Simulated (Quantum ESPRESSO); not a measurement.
# BAs: phonon dispersion

BAs in the cubic space group F4̄3m, with a = 4.731 Å. Frequencies computed with LDA in Quantum ESPRESSO by linear response on a 4 × 4 × 4 mesh of wavevectors, at the computed lattice constants. The density of states beside it is slightly smoothed.

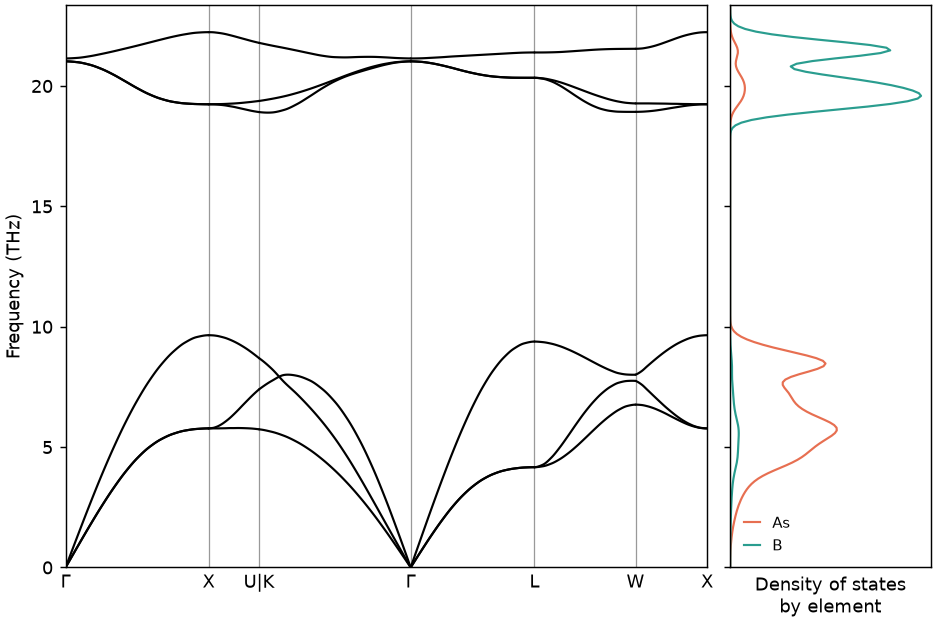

**What is the widest gap in the spectrum on these lines?** It runs from 9.65 to 18.90 THz, with three branches below it.

**How many atoms does the primitive cell hold, judging by the number of branches?** Two: there are 6 branches, three for each atom.

**What is the highest frequency on the path, in THz and in cm⁻¹?** 22.24 THz, which is 742 cm⁻¹.

**What do the slopes of the acoustic branches at Γ tell?** The slopes of the acoustic branches next to Γ give speeds of sound towards X of 4.9 km/s for the two transverse waves and 7.4 km/s for the longitudinal one.

Under the gap As carries about 95 % of the kinetic energy, over it B carries about 95 %.

Wall times in the study that this comes from, which may hold more runs than are used here (LDA, BAs, 2 atoms, k-mesh 8×8×8, cutoff 80 Ry), on shared hosts:

| program | run | q-mesh | hardware | wall time |
| --- | --- | --- | --- | --- |
| Quantum ESPRESSO's pw.x | SCF | – | 4 MPI ranks of Arm Neoverse V1 | 4.7 s |
| Quantum ESPRESSO's ph.x | phonons by linear response | 4×4×4 | 4 MPI ranks of Arm Neoverse V1 | 44 min |
| Quantum ESPRESSO's matdyn.x | phonon dispersion | 4×4×4 | 1 thread of Arm Neoverse V1 | 0.47 s |

Each time is that of one step. Some steps read the files of earlier runs, which need not all be listed here.

[This study's Quantum ESPRESSO runs used version 7.5.]
